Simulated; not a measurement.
# Monolayer Al₂ZnS₄: bands and energy distribution curves

A single sheet of Al₂ZnS₄, cut from the crystal (space group R3m), with relaxed atoms (a = 3.688 Å in the plane). On the left, the states along lines of the zone; on the right, cuts at fixed wave vector, each scaled to its own maximum. Taken from a PBEsol calculation by the program (a plane-wave cutoff of 420 eV and 12 × 12 × 1 k-points). Zero is the Fermi level.

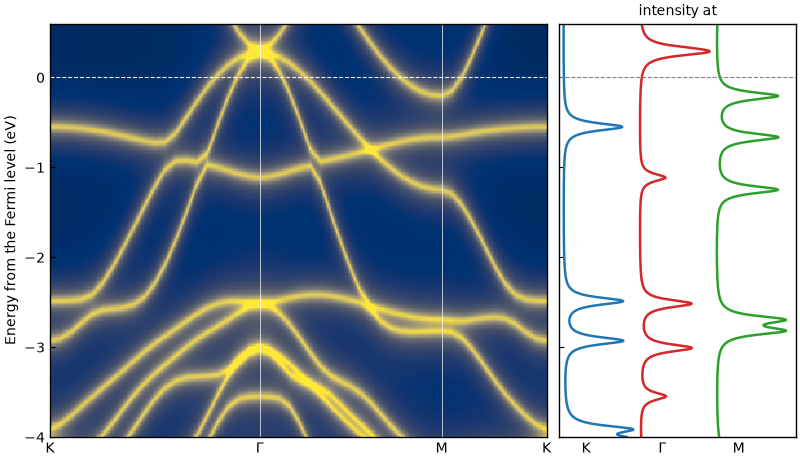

Bands cross the Fermi level on this path, so the sheet is a metal in this calculation. The layer is polar: the vacuum levels on its two sides differ by 3.3 eV, and that field shifts the states of one face against those of the other. Read downwards, the filled peaks at Γ begin at −1.11 and −2.52 eV.

For this picture levels are drawn 100 meV wide (full width at half height), and joined by number between the computed points, so a crossing can look like a narrow gap; bright means much weight. No photoemission matrix elements are included. Photoemission itself sees only the part below zero. Whether Al₂ZnS₄ takes this crystal structure at room conditions isn't tested here. Counted by oxidation states this would be a semiconductor: PBEsol makes gaps too small and may have closed this one, or nearly so. Spin–orbit coupling is left out.

Cost of the run (SCF, states at listed k-points, fields at the nuclei and DOS, PBEsol, Al2ZnS4, 7 atoms, k-mesh 12×12×1, cutoff 420 eV): 22 s of wall time on 2 threads of Intel Xeon Platinum 8488C (Sapphire Rapids), shared host.
